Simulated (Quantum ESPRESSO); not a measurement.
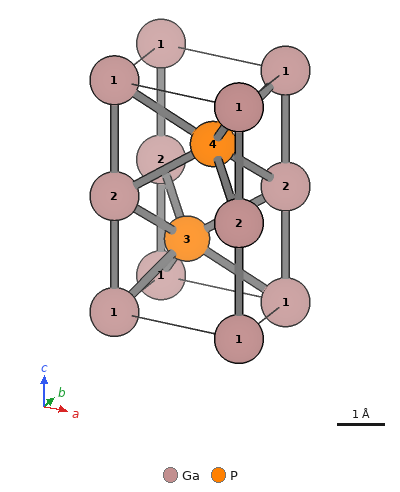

**Figure 1.** The input geometry (ball-and-stick view of the cell of the calculation, seen slightly off an axis; atoms are numbered from 1 in the order of the input). An atom can appear more than once, as a periodic image. Near neighbours in the periodic cell (some may lie outside the picture): Ga has 2 Ga at 2.54 Å and 6 P at 2.52 Å; P has 6 Ga at 2.52 Å.

**Relaxation of cell and atoms, with input and output: GaP (part 1 of 2)**

The run: relaxation of cell and atoms of GaP (P6₃/mmc, 4 atoms in the cell). Method and program: Kohn-Sham DFT of a periodic cell, revPBE, SG15 PBE 1.2, no spin polarisation (Quantum ESPRESSO 7.5).

The structure was made by swapping elements on the sites of another compound; it need not be a known phase.

Log:
```
This program is part of the open-source Quantum ESPRESSO suite
     for quantum simulation of materials; please cite
         "P. Giannozzi et al., J. Phys.:Condens. Matter 21 395502 (2009);
         "P. Giannozzi et al., J. Phys.:Condens. Matter 29 465901 (2017);
         "P. Giannozzi et al., J. Chem. Phys. 152 154105 (2020);
          URL
     in publications or presentations arising from this work. More details at

     IMPORTANT: XC functional enforced from input :
     Exchange-correlation= REVPBE
                           (   1   4   4   4   0   0   0)
     Any further DFT definition will be discarded
     Please, verify this is what you really want

     Message from routine setup:
     using ibrav=0 with symmetry is DISCOURAGED, use correct ibrav instead

     G-vector sticks info
     --------------------
     sticks:   dense  smooth     PW     G-vecs:    dense   smooth      PW
     Sum         979     979    283                33549    33549    5181

     Using Slab Decomposition

     bravais-lattice index     =            0
     lattice parameter (alat)  =       7.1455  a.u.
     unit-cell volume          =     423.7184 (a.u.)^3
     number of atoms/cell      =            4
     number of atomic types    =            2
     number of electrons       =        36.00
     number of Kohn-Sham states=           26
     kinetic-energy cutoff     =      70.0000  Ry
     charge density cutoff     =     280.0000  Ry
     scf convergence threshold =      8.0E-10
     mixing beta               =       0.5000
     number of iterations used =            8  plain     mixing
     energy convergence thresh.=      1.0E-05
     force convergence thresh. =      4.0E-04
     press convergence thresh. =      3.0E-01
     Exchange-correlation= REVPBE
                           (   1   4   4   4   0   0   0)
     nstep                     =           40

     celldm(1)=   7.145499  celldm(2)=   0.000000  celldm(3)=   0.000000
     celldm(4)=   0.000000  celldm(5)=   0.000000  celldm(6)=   0.000000

     crystal axes: (cart. coord. in units of alat)
               a(1) = (   1.000000   0.000000   0.000000 )
               a(2) = (  -0.500000   0.866025   0.000000 )
               a(3) = (   0.000000   0.000000   1.341062 )

     reciprocal axes: (cart. coord. in units 2 pi/alat)
               b(1) = (  1.000000  0.577350 -0.000000 )
               b(2) = (  0.000000  1.154701  0.000000 )
               b(3) = (  0.000000 -0.000000  0.745677 )

     PseudoPot. # 1 for Ga read from file:
     Ga_ONCV_PBE-1.2.upf
     Pseudo is Norm-conserving, Zval = 13.0
     Generated using ONCVPSP code by D. R. Hamann
     Using radial grid of  602 points,  6 beta functions with:
                l(1) =   0
                l(2) =   0
                l(3) =   1
                l(4) =   1
                l(5) =   2
                l(6) =   2

     PseudoPot. # 2 for P  read from file:
     P_ONCV_PBE-1.2.upf
     Pseudo is Norm-conserving, Zval =  5.0
     Generated using ONCVPSP code by D. R. Hamann
     Using radial grid of  602 points,  4 beta functions with:
                l(1) =   0
                l(2) =   0
                l(3) =   1
                l(4) =   1

     atomic species   valence    mass     pseudopotential
     Ga               13.00    69.72300     Ga( 1.00)
     P                 5.00    30.97380     P ( 1.00)

     24 Sym. Ops., with inversion, found (12 have fractional translation)

   Cartesian axes

     site n.     atom                  positions (alat units)
         1        Ga     tau(   1) = (   0.0000000   0.0000000   0.0000000  )
         2        Ga     tau(   2) = (   0.0000000   0.0000000   0.6705312  )
         3        P      tau(   3) = (  -0.0000000   0.5773503   0.3352656  )
         4        P      tau(   4) = (   0.5000000   0.2886751   1.0057968  )

     number of k points=    24  Fermi-Dirac smearing, width (Ry)=  0.0073
                       cart. coord. in units 2pi/alat
        k(    1) = (   0.0000000   0.0000000   0.0000000), wk =   0.0102041
        k(    2) = (   0.0000000   0.0000000   0.1864194), wk =   0.0204082
        k(    3) = (   0.0000000   0.0000000  -0.3728387), wk =   0.0102041
        k(    4) = (   0.0000000   0.1649572   0.0000000), wk =   0.0612245
        k(    5) = (   0.0000000   0.1649572   0.1864194), wk =   0.1224490
        k(    6) = (   0.0000000   0.1649572  -0.3728387), wk =   0.0612245
        k(    7) = (   0.0000000   0.3299144   0.0000000), wk =   0.0612245
        k(    8) = (   0.0000000   0.3299144   0.1864194), wk =   0.1224490
        k(    9) = (   0.0000000   0.3299144  -0.3728387), wk =   0.0612245
        k(   10) = (   0.0000000   0.4948717   0.0000000), wk =   0.0612245
        k(   11) = (   0.0000000   0.4948717   0.1864194), wk =   0.1224490
        k(   12) = (   0.0000000   0.4948717  -0.3728387), wk =   0.0612245
        k(   13) = (   0.1428571   0.2474358   0.0000000), wk =   0.0612245
        k(   14) = (   0.1428571   0.2474358   0.1864194), wk =   0.1224490
        k(   15) = (   0.1428571   0.2474358  -0.3728387), wk =   0.0612245
        k(   16) = (   0.1428571   0.4123930   0.0000000), wk =   0.1224490
        k(   17) = (   0.1428571   0.4123930   0.1864194), wk =   0.2448980
        k(   18) = (   0.1428571   0.4123930  -0.3728387), wk =   0.1224490
        k(   19) = (   0.1428571   0.5773503   0.0000000), wk =   0.0612245
        k(   20) = (   0.1428571   0.5773503   0.1864194), wk =   0.1224490
        k(   21) = (   0.1428571   0.5773503  -0.3728387), wk =   0.0612245
        k(   22) = (   0.2857143   0.4948717   0.0000000), wk =   0.0612245
        k(   23) = (   0.2857143   0.4948717   0.1864194), wk =   0.1224490
        k(   24) = (   0.2857143   0.4948717  -0.3728387), wk =   0.0612245

     Dense  grid:    33549 G-vectors     FFT dimensions: (  40,  40,  54)

     Initial potential from superposition of free atoms

     starting charge      35.8035, renormalised to      36.0000
     Starting wfcs are random

     Self-consistent Calculation

     iteration #  1     ecut=    70.00 Ry     beta= 0.50
     Davidson diagonalization with overlap
     ethr =  1.00E-02,  avg # of iterations = 12.8

     Threshold (ethr) on eigenvalues was too large:
     Diagonalizing with lowered threshold

     Davidson diagonalization with overlap
     ethr =  4.75E-04,  avg # of iterations =  2.3

     total energy              =    -289.01713161 Ry
     estimated scf accuracy    <       0.15755824 Ry

     iteration #  2     ecut=    70.00 Ry     beta= 0.50
     Davidson diagonalization with overlap
     ethr =  4.38E-04,  avg # of iterations =  2.0

     total energy              =    -289.05895490 Ry
     estimated scf accuracy    <       0.01510717 Ry

     iteration #  3     ecut=    70.00 Ry     beta= 0.50
     Davidson diagonalization with overlap
     ethr =  4.20E-05,  avg # of iterations =  3.2

     total energy              =    -289.06080906 Ry
     estimated scf accuracy    <       0.00235908 Ry

     iteration #  4     ecut=    70.00 Ry     beta= 0.50
     Davidson diagonalization with overlap
     ethr =  6.55E-06,  avg # of iterations =  4.4

     total energy              =    -289.06091523 Ry
     estimated scf accuracy    <       0.00010357 Ry

     iteration #  5     ecut=    70.00 Ry     beta= 0.50
     Davidson diagonalization with overlap
     ethr =  2.88E-07,  avg # of iterations =  3.3

     total energy              =    -289.06093601 Ry
     estimated scf accuracy    <       0.00000180 Ry

     iteration #  6     ecut=    70.00 Ry     beta= 0.50
     Davidson diagonalization with overlap
     ethr =  5.01E-09,  avg # of iterations =  3.7

     total energy              =    -289.06093719 Ry
     estimated scf accuracy    <       0.00000012 Ry

     iteration #  7     ecut=    70.00 Ry     beta= 0.50
     Davidson diagonalization with overlap
     ethr =  3.22E-10,  avg # of iterations =  2.4

     total energy              =    -289.06093723 Ry
     estimated scf accuracy    <       0.00000001 Ry

     iteration #  8     ecut=    70.00 Ry     beta= 0.50
     Davidson diagonalization with overlap
     ethr =  3.48E-11,  avg # of iterations =  2.5

     total energy              =    -289.06093724 Ry
     estimated scf accuracy    <          1.5E-09 Ry

     iteration #  9     ecut=    70.00 Ry     beta= 0.50
     Davidson diagonalization with overlap
     ethr =  4.03E-12,  avg # of iterations =  2.0

     End of self-consistent calculation

          k = 0.0000 0.0000 0.0000 (  4225 PWs)   bands (ev):

    -3.9915  -3.7520  -3.7520  -3.5358  -3.5358  -3.4747  -3.4747  -3.3763
    -3.3763  -3.3284  -2.6115   1.3933   4.4491   9.7946   9.7946  10.5247
    10.5247  11.3727  12.4415  13.2056  15.9843  15.9843  17.1051  17.1051
    18.6305  18.7311

          k = 0.0000 0.0000 0.1864 (  4202 PWs)   bands (ev):

    -3.8828  -3.7030  -3.7030  -3.5230  -3.5230  -3.4943  -3.4943  -3.4231
    -3.4231  -3.4186  -2.2958   0.1853   6.0941  10.0134  10.0134  10.5547
    10.5547  10.8463  12.5361  12.7439  15.2519  15.2519  15.6101  15.6101
    17.5735  19.7302

          k = 0.0000 0.0000-0.3728 (  4202 PWs)   bands (ev):

    -3.6419  -3.6419  -3.5854  -3.5854  -3.5854  -3.5854  -3.4889  -3.4889
    -3.4889  -3.4889  -1.3338  -1.3338   8.7510   8.7510  10.4234  10.4234
    10.4234  10.4234  12.6023  12.6023  14.7531  14.7531  14.7531  14.7531
    17.7530  17.7530

          k = 0.0000 0.1650 0.0000 (  4197 PWs)   bands (ev):

    -3.9896  -3.7833  -3.7540  -3.5424  -3.5245  -3.4778  -3.4669  -3.3780
    -3.3764  -3.3161  -2.3501   1.5982   4.7013   7.4541   8.8732   9.4135
    11.2643  12.7332  13.1422  13.9357  15.0000  15.5880  16.2111  16.3403
    17.4015  19.3687

          k = 0.0000 0.1650 0.1864 (  4210 PWs)   bands (ev):

    -3.8809  -3.7335  -3.7049  -3.5288  -3.5133  -3.5047  -3.4873  -3.4286
    -3.4223  -3.4076  -2.0266   0.4326   6.1660   7.7604   9.1756   9.2233
    10.8861  11.6884  12.8482  13.7978  14.8141  15.3014  16.1272  16.6606
    18.2228  19.3572

          k = 0.0000 0.1650-0.3728 (  4232 PWs)   bands (ev):

    -3.6377  -3.6377  -3.6107  -3.6107  -3.5854  -3.5854  -3.4918  -3.4918
    -3.4814  -3.4814  -1.0647  -1.0647   7.8380   7.8380   9.7533   9.7533
     9.9780   9.9780  13.1045  13.1045  15.3966  15.3966  15.6011  15.6011
    18.8530  18.8530

          k = 0.0000 0.3299 0.0000 (  4194 PWs)   bands (ev):

    -3.9851  -3.8525  -3.7594  -3.5581  -3.4980  -3.4874  -3.4513  -3.3817
    -3.3762  -3.2887  -1.5678   1.9604   5.1008   5.4668   7.8031   7.9298
    10.8510  11.6293  13.0705  13.8407  14.3243  15.1517  17.5511  17.8246
    18.4186  20.1105

          k = 0.0000 0.3299 0.1864 (  4196 PWs)   bands (ev):

    -3.8764  -3.7987  -3.7092  -3.5415  -3.5265  -3.4896  -3.4735  -3.4370
    -3.4187  -3.3832  -1.2408   1.0645   4.9208   6.5268   7.7516   8.2771
    10.6745  11.0411  12.1568  14.0281  15.6847  16.0453  17.3726  18.1921
    18.7395  19.1320

          k = 0.0000 0.3299-0.3728 (  4186 PWs)   bands (ev):

    -3.6629  -3.6629  -3.6238  -3.6238  -3.5857  -3.5857  -3.4983  -3.4983
    -3.4627  -3.4627  -0.3036  -0.3036   5.6480   5.6480   9.2630   9.2630
     9.6842   9.6842  13.0189  13.0189  17.0067  17.0067  17.3768  17.3768
    19.1134  19.1134

          k = 0.0000 0.4949 0.0000 (  4176 PWs)   bands (ev):

    -3.9820  -3.9061  -3.7640  -3.5710  -3.4958  -3.4756  -3.4387  -3.3841
    -3.3756  -3.2664  -0.3239   1.2862   4.4442   6.4515   6.7454   7.4181
     8.6456  11.6276  12.2932  13.5389  14.2044  14.5783  19.9404  20.1182
    20.9204  21.0089

          k = 0.0000 0.4949 0.1864 (  4181 PWs)   bands (ev):

    -3.8730  -3.8474  -3.7130  -3.5522  -3.5421  -3.4691  -3.4651  -3.4422
    -3.4135  -3.3641  -0.0273   1.2684   3.7197   5.0289   7.7823   8.0908
    10.2100  10.3990  11.8377  13.0956  15.9677  16.2129  18.1035  20.2140
    20.2973  20.9939

          k = 0.0000 0.4949-0.3728 (  4182 PWs)   bands (ev):

    -3.6971  -3.6971  -3.6164  -3.6164  -3.5868  -3.5868  -3.5040  -3.5040
    -3.4468  -3.4468   0.7184   0.7184   3.7722   3.7722   8.8288   8.8288
     9.6836   9.6836  13.3847  13.3847  16.0864  16.0864  18.7923  18.7923
    20.8385  20.8385

          k = 0.1429 0.2474 0.0000 (  4207 PWs)   bands (ev):

    -3.9864  -3.8267  -3.7644  -3.5483  -3.5126  -3.4814  -3.4587  -3.3803
    -3.3768  -3.2964  -1.8259   1.9142   5.2107   5.7814   7.0672   9.9222
    10.3080  11.8216  12.9636  13.9553  15.1916  15.6681  16.4327  16.6907
    18.8707  19.6262

          k = 0.1429 0.2474 0.1864 (  4189 PWs)   bands (ev):

    -3.8776  -3.7748  -3.7144  -3.5345  -3.5163  -3.5001  -3.4810  -3.4330
    -3.4217  -3.3897  -1.4983   0.8822   5.9644   6.0254   7.9723   9.1957
     9.3671  12.0211  13.5265  13.6509  14.8032  16.1271  16.9310  17.5309
    18.2695  18.8082

          k = 0.1429 0.2474-0.3728 (  4196 PWs)   bands (ev):

    -3.6483  -3.6483  -3.6273  -3.6273  -3.5868  -3.5868  -3.4933  -3.4933
    -3.4711  -3.4711  -0.5482  -0.5482   6.4286   6.4286   8.4478   8.4478
    10.4561  10.4561  13.6170  13.6170  15.3757  15.3757  17.5472  17.5472
    19.6009  19.6009

          k = 0.1429 0.4124 0.0000 (  4187 PWs)   bands (ev):

    -3.9827  -3.8763  -3.7795  -3.5568  -3.4963  -3.4860  -3.4485  -3.3826
    -3.3771  -3.2725  -0.7984   1.9560   4.0902   6.2406   6.3328   8.4347
     9.8848  10.3001  11.7944  13.5569  15.7979  16.6251  16.7883  19.1900
    20.3691  21.0270

          k = 0.1429 0.4124 0.1864 (  4177 PWs)   bands (ev):

    -3.8736  -3.8211  -3.7294  -3.5418  -3.5289  -3.4842  -3.4742  -3.4362
    -3.4185  -3.3694  -0.4846   1.4790   4.0551   5.3207   7.3043   8.5090
     8.9148  11.3652  12.9966  14.1076  15.0011  16.5494  17.3422  18.9490
    19.4818  20.6758

          k = 0.1429 0.4124-0.3728 (  4186 PWs)   bands (ev):

    -3.6848  -3.6848  -3.6186  -3.6186  -3.5907  -3.5907  -3.4957  -3.4957
    -3.4579  -3.4579   0.3836   0.3836   4.6008   4.6008   7.4371   7.4371
    11.0307  11.0307  13.7836  13.7836  16.5352  16.5352  17.2628  17.2628
    19.4862  19.4862

          k = 0.1429 0.5774 0.0000 (  4192 PWs)   bands (ev):

    -3.9812  -3.8988  -3.7859  -3.5618  -3.4887  -3.4873  -3.4436  -3.3838
    -3.3769  -3.2623   0.4316   0.8988   3.7657   6.3518   7.5251   7.5762
     8.0783  10.2443  11.5301  13.2614  15.7761  16.6164  18.8675  20.2079
    20.9705  21.8206

          k = 0.1429 0.5774 0.1864 (  4184 PWs)   bands (ev):

    -3.8721  -3.8410  -3.7357  -3.5458  -3.5344  -3.4763  -3.4718  -3.4372
    -3.4158  -3.3613   0.6796   1.0589   3.5381   4.7518   6.6182   8.5542
     9.4161  10.4138  12.9267  13.7843  14.8793  17.5791  18.1632  19.4095
    20.5515  21.0329

          k = 0.1429 0.5774-0.3728 (  4176 PWs)   bands (ev):

    -3.6999  -3.6999  -3.6142  -3.6142  -3.5929  -3.5929  -3.4972  -3.4972
    -3.4515  -3.4515   1.1265   1.1265   3.4917   3.4917   7.1232   7.1232
    11.2830  11.2830  13.9149  13.9149  16.1141  16.1141  17.6120  17.6120
    20.3793  20.3793

          k = 0.2857 0.4949 0.0000 (  4194 PWs)   bands (ev):

    -3.9808  -3.8694  -3.8208  -3.5413  -3.5121  -3.4743  -3.4557  -3.3820
    -3.3791  -3.2618   0.4148   1.6699   2.6505   6.5314   7.5255   8.2405
     8.7225   9.1620   9.7531  15.1235  16.8477  17.5682  18.4636  19.2157
    20.1107  20.8160

          k = 0.2857 0.4949 0.1864 (  4186 PWs)   bands (ev):

    -3.8715  -3.8150  -3.7700  -3.5326  -3.5239  -3.4885  -3.4818  -3.4301
    -3.4216  -3.3619   0.6700   1.6372   2.9362   5.0011   6.6489   7.0209
     9.8543  11.2499  11.9451  15.3505  16.6387  16.8519  17.4138  18.6802
    19.8325  20.1326

          k = 0.2857 0.4949-0.3728 (  4184 PWs)   bands (ev):

    -3.6972  -3.6972  -3.6134  -3.6134  -3.5990  -3.5990  -3.4846  -3.4846
    -3.4639  -3.4639   1.2600   1.2600   3.7341   3.7341   6.0630   6.0630
    12.1088  12.1088  14.8087  14.8087  16.1587  16.1587  16.8652  16.8652
    19.0469  19.0469

     the Fermi energy is    11.8731 ev

!    total energy              =    -289.06093724 Ry
     estimated scf accuracy    <          3.6E-11 Ry
     smearing contrib. (-TS)   =      -0.00375171 Ry
     internal energy E=F+TS    =    -289.05718553 Ry

     The total energy is F=E-TS. E is the sum of the following terms:
     one-electron contribution =    -125.50650763 Ry
     hartree contribution      =      91.69772137 Ry
     xc contribution           =     -43.33474051 Ry
     ewald contribution        =    -211.91365875 Ry

     convergence has been achieved in   9 iterations

     Forces acting on atoms (cartesian axes, Ry/au):

     atom    1 type  1   force =    -0.00000000   -0.00000000    0.00000000
     atom    2 type  1   force =     0.00000000   -0.00000000    0.00000000
     atom    3 type  2   force =    -0.00000000   -0.00000000   -0.00000000
     atom    4 type  2   force =     0.00000000    0.00000000    0.00000000

     Total force =     0.000000     Total SCF correction =     0.000000

     Computing stress (Cartesian axis) and pressure
```

The revPBE cell relaxation behind this (4 atoms in its input) took 3.8 min of wall time on one thread of Intel Xeon Platinum 8488C (Sapphire Rapids). Command: `OMP_NUM_THREADS=1 pw.x -in pw.in > pw.out`. The host was shared with other jobs, which can slow a run.
